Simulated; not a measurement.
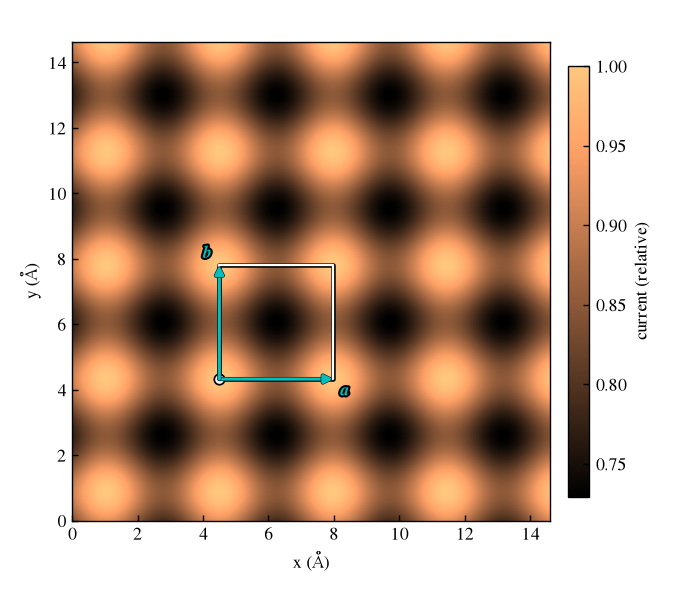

Constant-height image 3.0 Å above the topmost atom of ScHg(100) (Pm-3m bulk, 8 atomic planes (those closer than 0.6 Å count as one), 12 Å, Hg-terminated), sample bias −0.25 V. The white outline is the surface cell of the coordinates below, with its origin (dot) on a lattice point and its vectors a and b marked.

The STM signal is simulated in the Tersoff–Hamann approximation. Bias windows are sharp sums over the levels of the k mesh.

All numbers here come from an electronic-structure code, DFT PBEsol, scalar-relativistic, plane waves, PAW. Cutoff 420 eV, 14 × 14 k-points, Gaussian smearing 0.1 eV, dipole correction. The slab is a cut without reconstruction beyond its cell, at the source's lattice constants, with its lower half held fixed and the rest relaxed. No spin polarisation. Spin–orbit coupling is left out; with Hg it can shift levels and gaps. The run couldn't confirm all of its levels under its output density. The run warns that the functional's potential is rough in the thin density of the vacuum, where the tip is; weak contrasts and barriers may feel it.

```xyz
8
Lattice="3.4800 0.0000 0.0000 0.0000 3.4800 0.0000 0.0000 0.0000 32.1800" Properties=species:S:1:pos:R:3 pbc="T T T"
Sc    1.7400    1.7400   10.0000
Hg    0.0000    0.0000   11.7400
Sc    1.7400    1.7400   13.4800
Hg    0.0000    0.0000   15.2200
Sc    1.7400    1.7400   16.9195
Hg    0.0000    0.0000   18.6589
Sc    1.7400    1.7400   20.4455
Hg    0.0000    0.0000   22.0501
```

The last single point, restarted from the relaxation's density, took 8.1 min on 1 thread of Arm Neoverse N1, on a shared host, peak memory 1.2 GiB.

> Which atoms or sites appear bright, which dark, and how strong is the contrast?

The brightest spots lie over the top Hg atoms; the darkest points are over the sites above the Sc atoms 1.6 Å below the top plane. The brightest point carries 1.4 times the current of the darkest.
